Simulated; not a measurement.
# Counting the atoms in a cell of Ge

Ge, tetragonal, space group I4₁/amd (No. 141), a = 5.121 Å and c = 2.848 Å. Cell and atoms were relaxed with r²SCAN.

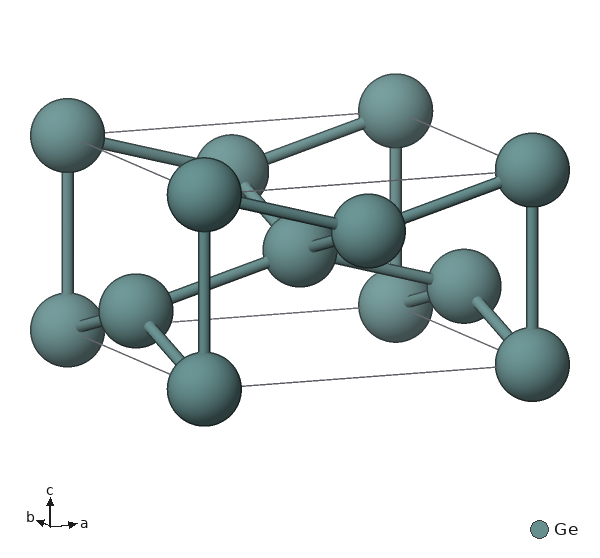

The picture shows more atoms than one cell owns: a corner is shared by eight cells, an edge by four and a face by two. That gives:

| element | place | drawn | share of each | atoms |
| --- | --- | --- | --- | --- |
| Ge | at a corner | 8 | 1/8 | 1 |
| Ge | on a face | 4 | 1/2 | 2 |
| Ge | inside | 1 | 1 | 1 |

So the cell holds 4 Ge.

Its volume is 74.69 Å³ and the atoms in it weigh 290.52 u, so the density is 290.52 × 1.6605 / 74.69 = 6.46 g/cm³.

Ge normally takes another structure (Fd3̄m).

The underlying crystal structure is not the ambient form of Ge, or its cell was measured under non-ambient conditions.

The run (cell relaxation, r2SCAN, Ge, 2 atoms, k-mesh 20×20×20, cutoff 500 eV) took 2.4 min on 4 threads of Arm Neoverse V1, shared host.
